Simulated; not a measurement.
# C2H9InOSe: a few dozen steps of dynamics

Aim: follow C2H9InOSe for 30 steps with a Nosé-Hoover thermostat (1000 K) and see how far bonds stretch and how energy moves between motion and potential.

Computed with an electronic-structure code, Gaussian basis. Level: PBE/def2-SVP.

## Step 1: The relaxed structure

An earlier PBE0-D4 in a triple-zeta def2 set relaxation fixed the geometry. In takes the def2 core potential; no spin-orbit term is included.

14 atoms, charge 0, spin multiplicity 1.

Atoms are counted from 1 here; the program's logs count them from 0.

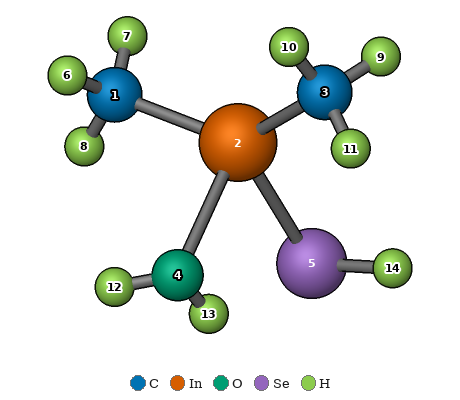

The structure; carbon blue, indium orange, oxygen teal, selenium purple, hydrogen green; atoms are numbered from 1 in the order of the file.

## Step 2: Dynamics

Input file in.yaml:

```yaml
crystal:
  periodic: [false, false, false]
  atoms:
    - {symbol: C, position_ang: [-2.207028, 0.373474, 0.060604]}
    - {symbol: In, position_ang: [-0.058579, 0.392470, -0.034307]}
    - {symbol: C, position_ang: [1.472476, 0.805162, 1.408973]}
    - {symbol: O, position_ang: [0.278937, -2.010577, -0.347390]}
    - {symbol: Se, position_ang: [0.776525, 0.456804, -2.491038]}
    - {symbol: H, position_ang: [-2.551921, -0.180814, 0.935370]}
    - {symbol: H, position_ang: [-2.587447, 1.393812, 0.133319]}
    - {symbol: H, position_ang: [-2.622877, -0.082056, -0.839041]}
    - {symbol: H, position_ang: [1.822218, 1.832509, 1.296853]}
    - {symbol: H, position_ang: [1.104988, 0.667547, 2.426428]}
    - {symbol: H, position_ang: [2.312616, 0.130682, 1.239493]}
    - {symbol: H, position_ang: [-0.510237, -2.558074, -0.407324]}
    - {symbol: H, position_ang: [0.575796, -1.855331, -1.262681]}
    - {symbol: H, position_ang: [2.181634, 0.605192, -2.090459]}
basis:
  gaussian: {orbitals: def2-SVP}
hamiltonian: {xc: {name: PBE}}
md: {timestep: 2 fs, n_steps: 30, ensemble: nvt_nose_hoover, temperature: 1000, initial_velocities: maxwell_boltzmann, seed: 246}
```

Launch:

```bash
$ dft run in.yaml --threads 4 --pin off --events-out ev --progress --plain --max-ram 11315MiB
```

Output:

```text
Functional definition: PBE
  name "PBE"
  cite "Perdew, Burke & Ernzerhof, Phys. Rev. Lett. 77, 3865 (1996) doi:10.1103/PhysRevLett.77.3865"
  parent pbe
  parameter kappa = 0.804
  parameter beta = 0.06672455060314922
  exchange = pbe_x(kappa = kappa, mu = beta*pi^2/3)
  correlation = pbe_c(beta = beta)
1643 factors; their error is unknown
mean field evaluation 1: about -74746.4319 eV, gradient 9.2e1 eV
mean field evaluation 2: about -74708.6233 eV, gradient 1.5e2 eV
mean field evaluation 4: about -74765.7068 eV, gradient 1.4e1 eV
mean field evaluation 8: about -74766.1696 eV, gradient 2.9e-1 eV
mean field evaluation 16: about -74766.0458 eV, gradient 2.0e-3 eV
mean field -74766.04580154 eV, -2747.6015049607 hartree, gradient 1.1e-5 eV, S^2 0.000000; 0 other end points of the search recorded, 0 dependent functions left out
the calculation of the forces begins
reference -74766.04584936 eV, -2747.6015067181 hartree; 42, 42 occupied and 103, 103 virtual orbitals, 1643 factors
md step     0: t =     0.00 fs  T =  1000.0 K  F+E_penalty+E_count = -74766.04580154 eV  E_kin = 1.551120 eV  conserved = -74764.49468156 eV  (31 SCF iters)
these checks for a lower state are left out or cut short: starts, cluster_reference, orbital_swaps, neighbouring_geometries, increment
1643 factors; their error is unknown
mean field -74765.11617579 eV, -2747.5673418444 hartree, gradient 2.6e-5 eV, S^2 0.000000; 0 other end points of the search recorded, 0 dependent functions left out
the calculation of the forces begins
reference -74765.11622360 eV, -2747.5673436012 hartree; 42, 42 occupied and 103, 103 virtual orbitals, 1643 factors
md step     1: t =     2.00 fs  T =   646.9 K  F+E_penalty+E_count = -74765.11617579 eV  E_kin = 1.003379 eV  conserved = -74764.11283197 eV  (29 SCF iters)
these checks for a lower state are left out or cut short: starts, cluster_reference, orbital_swaps, neighbouring_geometries, increment
1643 factors; their error is unknown
mean field evaluation 32: about -74765.2937 eV, gradient 2.7e-4 eV
mean field -74765.29367507 eV, -2747.5738648227 hartree, gradient 1.5e-5 eV, S^2 0.000000; 0 other end points of the search recorded, 0 dependent functions left out
the calculation of the forces begins
reference -74765.29372236 eV, -2747.5738665604 hartree; 42, 42 occupied and 103, 103 virtual orbitals, 1643 factors
md step     2: t =     4.00 fs  T =   646.5 K  F+E_penalty+E_count = -74765.29367507 eV  E_kin = 1.002723 eV  conserved = -74764.29127136 eV  (29 SCF iters)
[... from here on, the SCF cycles and remarks between the steps are left out ...]
md step     3: t =     6.00 fs  T =   489.9 K  F+E_penalty+E_count = -74765.04479634 eV  E_kin = 0.759894 eV  conserved = -74764.28572294 eV  (29 SCF iters)
md step     4: t =     8.00 fs  T =   352.5 K  F+E_penalty+E_count = -74764.64365653 eV  E_kin = 0.546806 eV  conserved = -74764.09830501 eV  (29 SCF iters)
md step     5: t =    10.00 fs  T =   761.1 K  F+E_penalty+E_count = -74765.49836181 eV  E_kin = 1.180550 eV  conserved = -74764.32054969 eV  (30 SCF iters)
md step     6: t =    12.00 fs  T =   528.6 K  F+E_penalty+E_count = -74764.84067752 eV  E_kin = 0.819949 eV  conserved = -74764.02516611 eV  (30 SCF iters)
md step     7: t =    14.00 fs  T =   747.4 K  F+E_penalty+E_count = -74765.45182954 eV  E_kin = 1.159292 eV  conserved = -74764.29901540 eV  (30 SCF iters)
md step     8: t =    16.00 fs  T =   536.7 K  F+E_penalty+E_count = -74765.03670693 eV  E_kin = 0.832468 eV  conserved = -74764.21299550 eV  (29 SCF iters)
md step     9: t =    18.00 fs  T =   437.2 K  F+E_penalty+E_count = -74764.96497127 eV  E_kin = 0.678141 eV  conserved = -74764.29759271 eV  (29 SCF iters)
md step    10: t =    20.00 fs  T =   548.7 K  F+E_penalty+E_count = -74765.08012012 eV  E_kin = 0.851027 eV  conserved = -74764.24223931 eV  (30 SCF iters)
md step    11: t =    22.00 fs  T =   399.7 K  F+E_penalty+E_count = -74764.79140526 eV  E_kin = 0.619944 eV  conserved = -74764.18717323 eV  (28 SCF iters)
md step    12: t =    24.00 fs  T =   571.0 K  F+E_penalty+E_count = -74765.23073947 eV  E_kin = 0.885753 eV  conserved = -74764.36370036 eV  (29 SCF iters)
md step    13: t =    26.00 fs  T =   565.1 K  F+E_penalty+E_count = -74765.02053386 eV  E_kin = 0.876566 eV  conserved = -74764.16651181 eV  (28 SCF iters)
md step    14: t =    28.00 fs  T =   532.4 K  F+E_penalty+E_count = -74765.02798042 eV  E_kin = 0.825781 eV  conserved = -74764.22875777 eV  (29 SCF iters)
md step    15: t =    30.00 fs  T =   603.2 K  F+E_penalty+E_count = -74765.10641752 eV  E_kin = 0.935626 eV  conserved = -74764.20185242 eV  (28 SCF iters)
md step    16: t =    32.00 fs  T =   664.9 K  F+E_penalty+E_count = -74765.29998958 eV  E_kin = 1.031398 eV  conserved = -74764.30501710 eV  (29 SCF iters)
md step    17: t =    34.00 fs  T =   410.7 K  F+E_penalty+E_count = -74764.78284782 eV  E_kin = 0.637110 eV  conserved = -74764.18696774 eV  (28 SCF iters)
md step    18: t =    36.00 fs  T =   540.6 K  F+E_penalty+E_count = -74765.08755665 eV  E_kin = 0.838565 eV  conserved = -74764.29483966 eV  (28 SCF iters)
md step    19: t =    38.00 fs  T =   381.2 K  F+E_penalty+E_count = -74764.67292652 eV  E_kin = 0.591302 eV  conserved = -74764.13223140 eV  (30 SCF iters)
md step    20: t =    40.00 fs  T =   439.9 K  F+E_penalty+E_count = -74764.75898916 eV  E_kin = 0.682374 eV  conserved = -74764.13180482 eV  (30 SCF iters)
md step    21: t =    42.00 fs  T =   751.4 K  F+E_penalty+E_count = -74765.45349899 eV  E_kin = 1.165568 eV  conserved = -74764.35020713 eV  (31 SCF iters)
md step    22: t =    44.00 fs  T =   493.2 K  F+E_penalty+E_count = -74764.53205163 eV  E_kin = 0.764951 eV  conserved = -74763.83703316 eV  (29 SCF iters)
md step    23: t =    46.00 fs  T =   901.4 K  F+E_penalty+E_count = -74765.52610176 eV  E_kin = 1.398135 eV  conserved = -74764.20692357 eV  (35 SCF iters)
md step    24: t =    48.00 fs  T =   511.5 K  F+E_penalty+E_count = -74764.69563206 eV  E_kin = 0.793419 eV  conserved = -74763.99050094 eV  (29 SCF iters)
md step    25: t =    50.00 fs  T =   608.7 K  F+E_penalty+E_count = -74764.89755216 eV  E_kin = 0.944234 eV  conserved = -74764.04935581 eV  (28 SCF iters)
md step    26: t =    52.00 fs  T =   731.6 K  F+E_penalty+E_count = -74765.22891992 eV  E_kin = 1.134867 eV  conserved = -74764.19972581 eV  (29 SCF iters)
md step    27: t =    54.00 fs  T =   477.4 K  F+E_penalty+E_count = -74764.72518825 eV  E_kin = 0.740473 eV  conserved = -74764.09933577 eV  (28 SCF iters)
md step    28: t =    56.00 fs  T =   652.6 K  F+E_penalty+E_count = -74765.23111310 eV  E_kin = 1.012295 eV  conserved = -74764.34218452 eV  (29 SCF iters)
md step    29: t =    58.00 fs  T =   596.5 K  F+E_penalty+E_count = -74764.98002630 eV  E_kin = 0.925168 eV  conserved = -74764.18820423 eV  (28 SCF iters)
these checks for a lower state are left out or cut short: starts, cluster_reference, orbital_swaps, neighbouring_geometries, increment
1643 factors; their error is unknown
mean field -74765.03662303 eV, -2747.5644183342 hartree, gradient 1.8e-5 eV, S^2 0.000000; 0 other end points of the search recorded, 0 dependent functions left out
the calculation of the forces begins
reference -74765.03667060 eV, -2747.5644200826 hartree; 42, 42 occupied and 103, 103 virtual orbitals, 1643 factors
1643 factors; their error is unknown
mean field evaluation 256: about -74765.1618 eV, gradient 1.9e-1 eV
mean field -74765.03662303 eV, -2747.5644183342 hartree, gradient 1.9e-5 eV, S^2 0.000000; 1 other end points of the search recorded, 0 dependent functions left out
the calculation of the forces begins
reference -74765.03667060 eV, -2747.5644200826 hartree; 42, 42 occupied and 103, 103 virtual orbitals, 1643 factors
md step    30: t =    60.00 fs  T =   596.3 K  F+E_penalty+E_count = -74765.03662303 eV  E_kin = 0.924971 eV  conserved = -74764.25485045 eV  (31 SCF iters)
Total energy: -74765.03667060 eV, -2747.5644200826 hartree
Atom 0 at    -2.169279     0.427447     0.031658 Å, force    -1.295102     3.031648    -0.656628 eV/Å
Atom 1 at    -0.030292     0.396674    -0.051117 Å, force    -0.012214    -0.226855     0.339951 eV/Å
Atom 2 at     1.373093     0.668022     1.530412 Å, force     0.135603    -1.870442     2.595725 eV/Å
Atom 3 at     0.305479    -2.082296    -0.144646 Å, force    -1.244768    -0.963230     0.562165 eV/Å
Atom 4 at     0.739097     0.485901    -2.524797 Å, force     0.379960    -0.040957    -0.194855 eV/Å
Atom 5 at    -2.704927     0.907892     1.029112 Å, force     1.171220    -1.093260    -2.549411 eV/Å
Atom 6 at    -2.360182     1.056270    -1.006724 Å, force    -0.041943    -0.780581     2.537642 eV/Å
Atom 7 at    -2.580352    -0.522620    -0.276831 Å, force    -0.487025    -1.029376     0.288973 eV/Å
Atom 8 at     1.107480     1.523573     2.260507 Å, force     0.380883    -1.043034    -0.879258 eV/Å
Atom 9 at     1.378791    -0.430644     2.185714 Å, force    -0.014524     2.934654    -1.641843 eV/Å
Atom 10 at     2.387077     0.793808     1.104948 Å, force     0.081265     0.113524     0.232117 eV/Å
Atom 11 at    -0.427212    -2.748172    -0.325039 Å, force     0.857262     0.956664     0.271938 eV/Å
Atom 12 at     0.742355    -1.994616    -0.999221 Å, force     0.473893     0.084279    -0.993618 eV/Å
Atom 13 at     2.205088     0.738796    -2.300974 Å, force    -0.384510    -0.073034     0.087102 eV/Å
Dipole moment:    -0.087855    -0.510876     0.182101 e Å
```

It took 22 s on 4 threads of AMD EPYC 9R45, shared host.

## Step 3: The trajectory

One row in 2; energies are counted from the first frame:

```
time (fs)  T (K)  potential (meV)  conserved (meV)  C3–H10 (Å)
      0.0   1000              0.0             0.00       1.091
      4.0    646            752.1           203.41       1.126
      8.0    353           1402.1           396.38       1.256
     12.0    529           1205.1           469.52       0.968
     16.0    537           1009.1           281.69       1.241
     20.0    549            965.7           252.44       1.161
     24.0    571            815.1           130.98       1.042
     28.0    532           1017.8           265.92       1.268
     32.0    665            745.8           189.66       1.052
     36.0    541            958.2           199.84       1.154
     40.0    440           1286.8           362.88       1.233
     44.0    493           1513.7           657.65       0.967
     48.0    512           1350.2           504.18       1.276
     52.0    732            816.9           294.96       1.145
     56.0    653            814.7           152.50       1.075
     60.0    596           1009.2           239.83       1.279
```

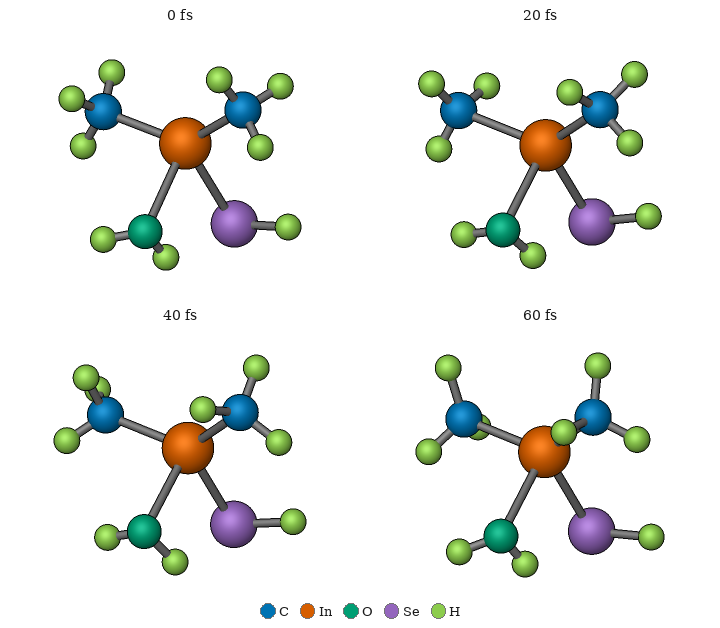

Four frames; sticks are those of the first frame.

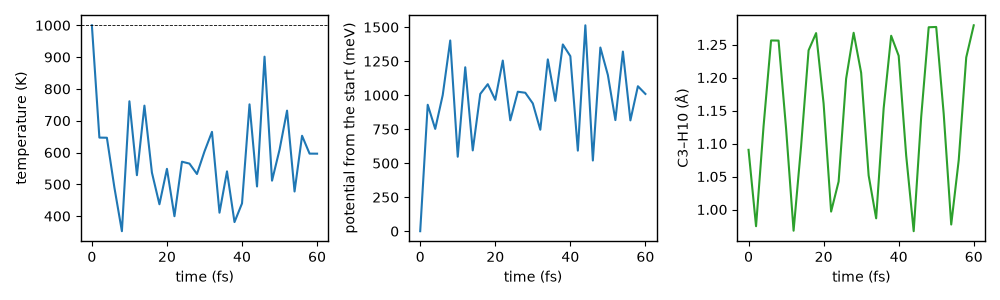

Temperature (the set value dashed), potential energy and the bond that swings most.

Positions (Å) and forces (eV/Å) at 60.0 fs:

```xyz
14

C    -2.169    0.427    0.032   -1.295    3.032   -0.657
In   -0.030    0.397   -0.051   -0.012   -0.227    0.340
C     1.373    0.668    1.530    0.136   -1.870    2.596
O     0.305   -2.082   -0.145   -1.245   -0.963    0.562
Se    0.739    0.486   -2.525    0.380   -0.041   -0.195
H    -2.705    0.908    1.029    1.171   -1.093   -2.549
H    -2.360    1.056   -1.007   -0.042   -0.781    2.538
H    -2.580   -0.523   -0.277   -0.487   -1.029    0.289
H     1.107    1.524    2.261    0.381   -1.043   -0.879
H     1.379   -0.431    2.186   -0.015    2.935   -1.642
H     2.387    0.794    1.105    0.081    0.114    0.232
H    -0.427   -2.748   -0.325    0.857    0.957    0.272
H     0.742   -1.995   -0.999    0.474    0.084   -0.994
H     2.205    0.739   -2.301   -0.385   -0.073    0.087
```

## Step 4: Summary of results

| quantity | value |
| --- | --- |
| length | 30 steps of 2.0 fs |
| temperature, first and last frame | 1000, 596 K |
| temperature, second half | mean 585 K, from 381 to 901 K |
| swing of the potential | 1514 meV |
| largest change of the conserved energy | 657.65 meV |
| range of C3–H10 | 0.967 to 1.279 Å |

In words: The temperature starts at 1000 K and ranges from 353 to 1000 K; in so small a system it swings widely. The conserved energy moves by 657.65 meV, 43.4 % of the potential's swing: the step is long for the fastest motion. C3–H10 swings most, by 0.31 Å; no bond breaks. A run of 60 fs gives no averages.
